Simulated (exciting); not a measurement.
Two BSE runs for the Zn K edge of ZnSe (Stilleite), space group F-43m. Run A: exciting, all-electron LAPW+lo, PBE, exchange and screened direct term (singlet BSE), 5×5×5 shifted k points, 18 conduction bands, |G+q| up to 3 bohr⁻¹, full RPA screening with nempty = 40, Lorentzian half width 0.83 eV. Run B has a fault in its input.

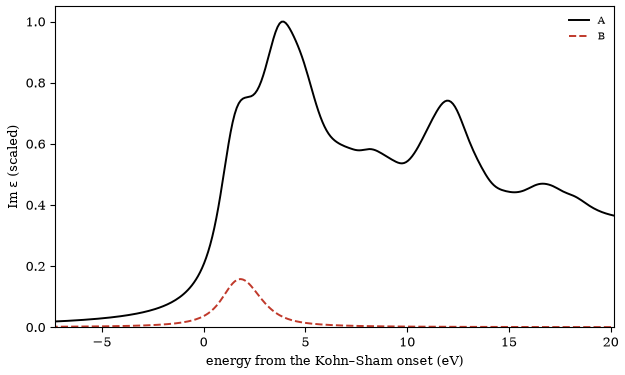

Energy from the Kohn–Sham onset, core level to the lowest empty state found on the meshes used; one zero for both, scaled to A's maximum.

Q: What most likely went wrong in run B?

Far too few conduction bands in the BSE (conduction bands from 18 to 1). The spectrum differs from run A by 96 % r.m.s. The highest maximum lies at 1.8 eV (0.16), against 3.9 eV (1.00). The first bright state moves from 1.08 to 0.94 eV. Transitions to the missing bands are absent and can't mix into the lines that are left. Other settings could leave a like mark; this is the change that was made.

Measured cost of this study's runs, whether or not they are used above (exciting, PBE, LAPW, ZnSe, 2 atoms), all on 2 MPI ranks of Arm Neoverse V2, shared host:

| run | k-mesh | empty bands | runs | wall time |
| --- | --- | --- | --- | --- |
| SCF | 4×4×4 | – | 2 | 14 to 15 s each |
| core-level BSE | 5×5×5 | 18 | 1 | 27 min |
| core-level BSE, from stored matrix elements (altered settings) | 5×5×5 | 1 | 1 | 3.6 min |

Each time is that of one step. Some steps read the files of earlier runs, which need not all be listed here.

[Hosts, paths, dates, database ids (printed as entryN), source tags and the programs' standing remarks are cut or masked in the printed files.]
